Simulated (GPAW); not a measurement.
## BaO (Fm-3m): ε∞ against the local-field cutoff

The size of the dielectric matrix of BaO (Fm-3m) is raised step by step, on the same bands.

Symmetry: Fm-3m, No. 225, cubic system. Conventional cell: a = 5.500 Å, b = 5.500 Å, c = 5.500 Å, α = 90.00°, β = 90.00°, γ = 90.00°. Ba on site a has 6 O at 2.75 Å as nearest neighbours. O on site b has 6 Ba at 2.75 Å as nearest neighbours.

Method: GPAW 26.7.0, PBE, RPA, k-mesh 11×11×11, Lorentzian half width 0.15 eV.

Launch of the response step: `OMP_NUM_THREADS=1 python df.py`. The series took 2.4 min in all, its band step included, on 1 thread of Arm Neoverse V1 (shared host).

| cutoff (eV) | time of the step (s) | ε∞ |
| --- | --- | --- |
| 40 | 11 | 4.0913 |
| 60 | 13 | 4.0747 |
| 100 | 15 | 4.0443 |
| 150 | 20 | ? |

The number of plane waves grows as cutoff^(3/2); a common extrapolation takes the result as linear in its inverse.

Working, on the rows shown:

| x = cutoff^(−3/2) (eV^−3/2) | y = ε∞ |
| --- | --- |
| 0.00395285 | 4.0913 |
| 0.00215166 | 4.0747 |
| 0.001 | 4.0443 |

Means: x̄ = 0.0023682, ȳ = 4.0701. Σ(x − x̄)(y − ȳ) = 6.790e-05, Σ(x − x̄)² = 4.430e-06. Slope = 6.790e-05 / 4.430e-06 = 15.33; intercept = ȳ − slope · x̄ = 4.0338. The line misses the rows shown by at most 0.0079.

Fill in the last column of the withheld row.

At x = 0.00054433 the line gives y = 4.0421. The run gave 4.0370, so the extrapolation is off by 0.0051, 9 % of the range in the table. The law describes these rows poorly: it misses even the rows shown by over a tenth of the range.

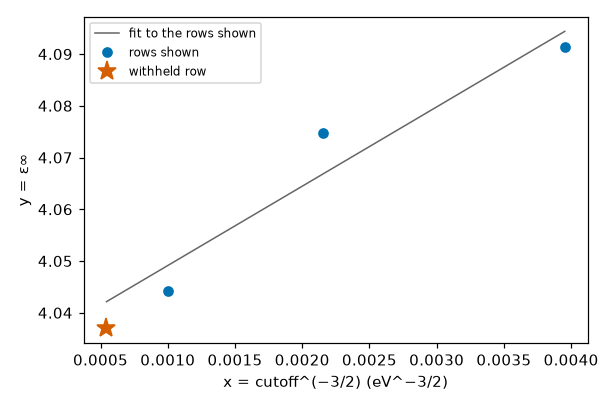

Refitted with all rows, the slope is 16.34 and the intercept 4.0306. The line reaches 4.031 at infinite cutoff, 0.2 % from the last run, while the last two runs differ by 0.18 %. ε∞ moves in steps as shells of reciprocal vectors enter, so the limit is good only to about the larger of these. The cell comes from an older database entry, whose edges can be off by a per cent or so. Excitons are left out; PBE gaps are as a rule too small. The values come from a sum over the points of one k-mesh and carry its error, which grows as the direct gap shrinks. This version of GPAW has incomplete matrix elements in the optical limit, which can lower ε − 1 by up to a tenth where first-row anions or d states rule. Spin-orbit coupling is left out.
